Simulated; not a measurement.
**Al₂Pd: density, localisation and related maps**

The calculation's input:

```
crystal:
  lattice:
    - [0.0, 2.94953557, 2.94953557]
    - [2.94953557, 0.0, 2.94953557]
    - [2.94953557, 2.94953557, 0.0]
  atoms:
    - { symbol: Al, position: [0.25, 0.25, 0.25] }
    - { symbol: Al, position: [0.75, 0.75, 0.75] }
    - { symbol: Pd, position: [0.0, 0.0, 0.0] }
basis:
  ecutwfc: 510.0
kpoints:
  mp_grid:
    grid: [6, 6, 6]
hamiltonian:
  xc: pbesol
scf:
  occupations:
    method: gaussian
    width: 0.15
output:
  write_density: true
  write_potential: true
  volumetric_format: npy
  elf: true
```

Launched as:

```sh
python analyse_al2pd.py
```

Below, planes, directions and counts refer to the conventional cell (a = 5.90 Å, b = 5.90 Å, c = 5.90 Å, α = 90.00°, β = 90.00°, γ = 90.00°).

Space group Fm-3m; a structure from a database of computed crystals, not necessarily the ambient phase.

Computed with DFT PBEsol, plane waves, PAW.

The density is the valence pseudo-density of a PAW calculation; it isn't the true density close to the nuclei.

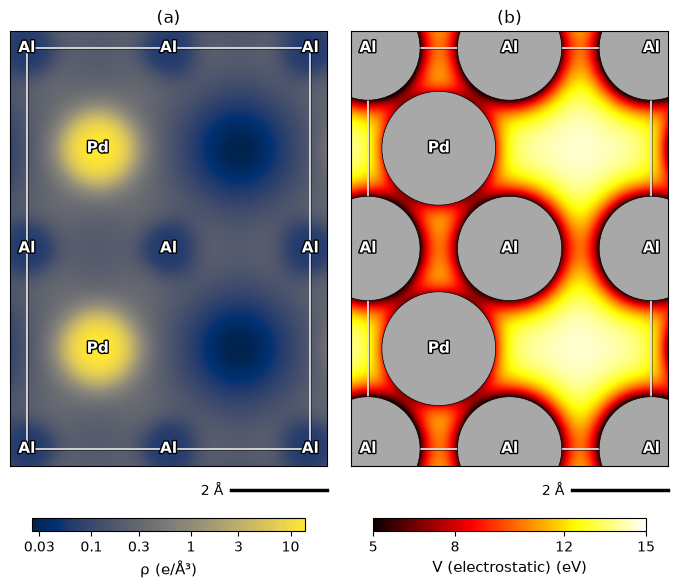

Figure 1. (a) valence pseudo-density; (b) electrostatic potential (local pseudopotential plus Hartree) felt by an electron on the (110) plane of the conventional cell. Grey discs cover the atomic cores in the potential map.

Question: What do the fields say about this system?

Answer:
- The section cuts through Al and Pd sites.
- Al–Pd (2.55 Å): ρ is about 0.37 e/Å³ halfway.
- Between the atoms the lowest density in this plane is 0.03 e/Å³.
- Outside the cores the potential energy rises away from the atoms and is highest about 2.5 Å from the nearest atoms; its zero is arbitrary.

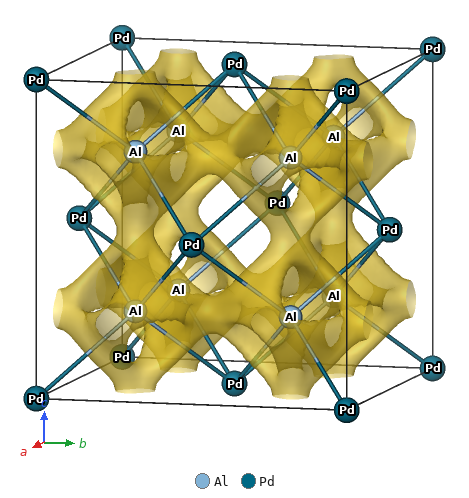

Figure 2. Isosurface of the electron localisation function at 0.55 (yellow), seen slightly off an axis. Only the valence region is drawn (cores and ρ < 0.01 e/Å³ removed). Sticks mark near contacts.

Question: What do the ELF domains correspond to?

Answer: At this value the surface marks out one network that runs through the whole crystal, counted in one cell of 12 atoms. Regions shared between cells count once. Profiles from the grid: Al–Pd (2.55 Å): the ELF is about 0.40 at the midpoint.

Question: Does the calculation make it a metal, or give it a gap?

Answer: It is metallic or semimetallic at this level of theory: no gap opens.

Cost: the run behind this (3 atoms in its input) took 1.3 s of wall time on one thread of Arm Neoverse V1. The host was shared with other jobs. The program was a development build.
